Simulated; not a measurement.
The Xe⁺ ion; electrons: [Kr] 4d10 5s2 5p5 (high spin). Theory: scalar-relativistic Kohn-Sham, XLYP, spin-polarised, spherical densities, finite nucleus (computed with the in-house radial solver).

```
Z 54
configuration [Kr] 4d10 5s2 5p5
relativity scalar-relativistic
functional xlyp
spin polarised
nucleus finite rms 4.7859 fm
c 137.035999084
```

Launched within a batch that task.json describes:
```bash
python run_ks.py task.json out
```

Wanted: the reduced density gradient s and the kinetic indicator α = (τ − τW)/τunif, the ingredients of GGAs and meta-GGAs.

s starts near 0.82 at the inner end, has maxima between the shells at r = 0.025 bohr (0.73), 0.12 bohr (0.52), 0.37 bohr (0.69) and 1.1 bohr (0.77), and grows in the tail, to 3.7 at 4.2 bohr. α peaks at r = 0.037 bohr (1.4), 0.15 bohr (1.4), 0.48 bohr (1.9) and 1.3 bohr (1.6), where shells overlap, and is small where one s orbital dominates. In the tail α rises again, to 2.2 at the end, as it does where the highest occupied level has l > 0.

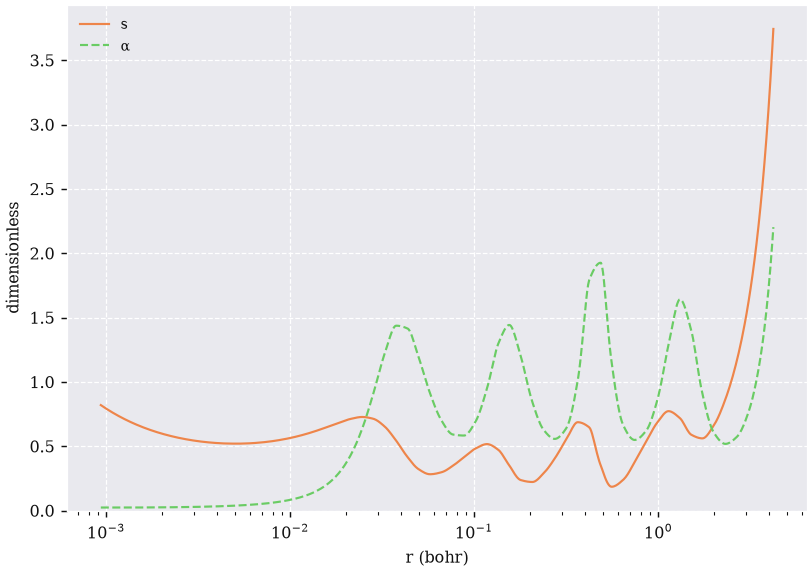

Time and hardware: the run behind this took 0.33 s of wall time on one thread of Arm Neoverse N1. The host was shared with other jobs.
